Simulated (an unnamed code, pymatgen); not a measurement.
# Which functional gets the lattice constants of Si₃N₄ right?

Si₃N₄ (space group P6₃/m, No. 176); a = 7.604 Å and c = 2.906 Å, as measured (doi:10.1107/S010876810401393X). The cell and the atoms were relaxed at zero pressure with three functionals in the unnamed code.

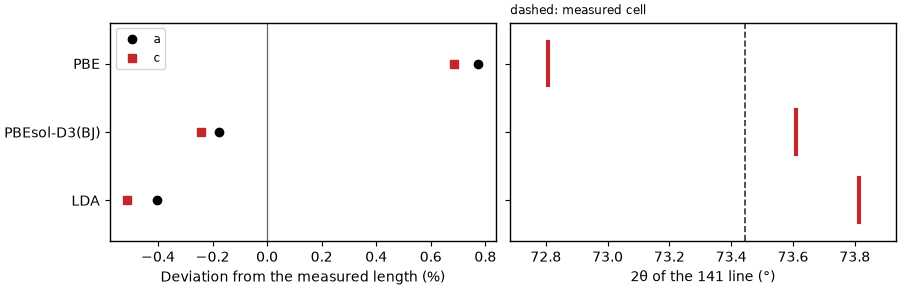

PBEsol-D3(BJ) comes closest to the measured volume (−0.6 %); LDA gives the smallest cell (−1.3 %) and PBE the largest (+2.2 %). In a powder pattern that matters: with Cu Kα₁ radiation (1.5406 Å) the (141) line stands at 73.45° for the measured cell and between 72.81° and 73.81° for the computed ones. The computed cells leave out thermal expansion and zero-point motion, which usually make a real cell slightly larger; it was measured at 295 K.

| functional | a (Å) | c (Å) | volume (%) |
| --- | --- | --- | --- |
| measured | 7.604 | 2.906 |  |
| LDA | 7.574 | 2.891 | −1.3 |
| PBEsol-D3(BJ) | 7.591 | 2.899 | −0.6 |
| PBE | 7.663 | 2.926 | +2.2 |

Measured cost of the runs behind these results (Si3N4), all on 4 threads of Arm Neoverse V2, shared host:

| program | run | level | atoms | k-mesh | cutoff | wall time |
| --- | --- | --- | --- | --- | --- | --- |
| pymatgen | X-ray powder pattern | – | – | – | – | 1.5 s |
| unnamed code | cell relaxation | PBE | 14 | 4×4×9 | 420 eV | 14 s |
| unnamed code | cell relaxation | LDA | 14 | 4×4×9 | 420 eV | 12 s |
| unnamed code | cell relaxation | PBEsol-D3(BJ) | 14 | 4×4×9 | 420 eV | 13 s |
